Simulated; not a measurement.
# MgZnO2: the cost of one run

Program: an electronic-structure code. Level of theory: DFT PBE, scalar-relativistic, plane waves, PAW. These are calculated values, not measurements.

## 1. Starting point

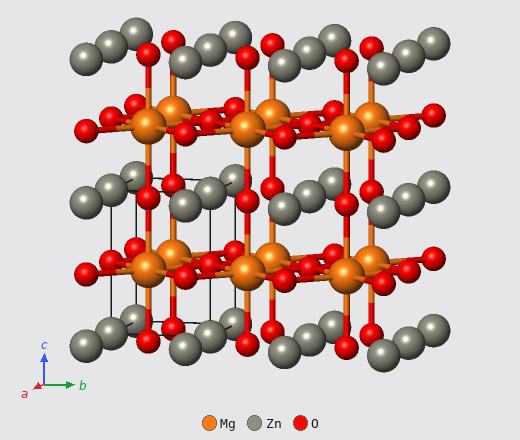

Start, viewed slightly off an axis; magnesium orange, zinc grey, oxygen red. 2×3×2 cells are drawn. Atoms on the faces are drawn again on the opposite ones.

Coordinates:

```cif
data_structure
_symmetry_space_group_name_H-M 'P4/mmm'
_symmetry_Int_Tables_number 123
_cell_length_a 3.2773
_cell_length_b 3.2773
_cell_length_c 4.6348
_cell_angle_alpha 90.000
_cell_angle_beta 90.000
_cell_angle_gamma 90.000
_cell_volume 49.78
loop_
_atom_site_label
_atom_site_type_symbol
_atom_site_symmetry_multiplicity
_atom_site_Wyckoff_symbol
_atom_site_fract_x
_atom_site_fract_y
_atom_site_fract_z
_atom_site_occupancy
Mg1 Mg 1 d 0.50000 0.50000 0.50000 1
Zn1 Zn 1 a 0.00000 0.00000 0.00000 1
O1 O 1 b 0.00000 0.00000 0.50000 1
O2 O 1 c 0.50000 0.50000 0.00000 1
```

The start is an ordering of an alloy on its end members' structure types: elements ordered on the sites of the MgO type, Zn/Mg on Mg (P4/mmm, No. 123).

## 2. A first look at the guess

The input, input.yaml:

```yaml
crystal:
  lattice:
    - [3.27733081, 0.0, 0.0]
    - [0.0, 3.27733081, 0.0]
    - [0.0, 0.0, 4.63484568]
  atoms:
    - { symbol: Mg, position: [0.5, 0.5, 0.5] }
    - { symbol: Zn, position: [0.0, 0.0, 0.0] }
    - { symbol: O, position: [0.0, 0.0, 0.5] }
    - { symbol: O, position: [0.5, 0.5, 0.0] }
basis:
  ecutwfc: 420
kpoints:
  mp_grid: { grid: [6, 6, 4] }
hamiltonian:
  xc: pbe
scf:
  occupations: { method: gaussian, width: 0.1 }
  lower_state_search: "off"
output:
  forces: true
  stress: true
  eigenvalues: true
```

Launch:

```bash
> dft run input.yaml --threads 1 --pin off --max-ram 2560MiB --backend cpu --events-out ev --progress --plain --runs-dir out
```

Q: Estimate wall time and peak memory on 1 thread of Intel Xeon at 2.70GHz, shared host.

About 2.4 s, with a peak of 0.34 GiB.
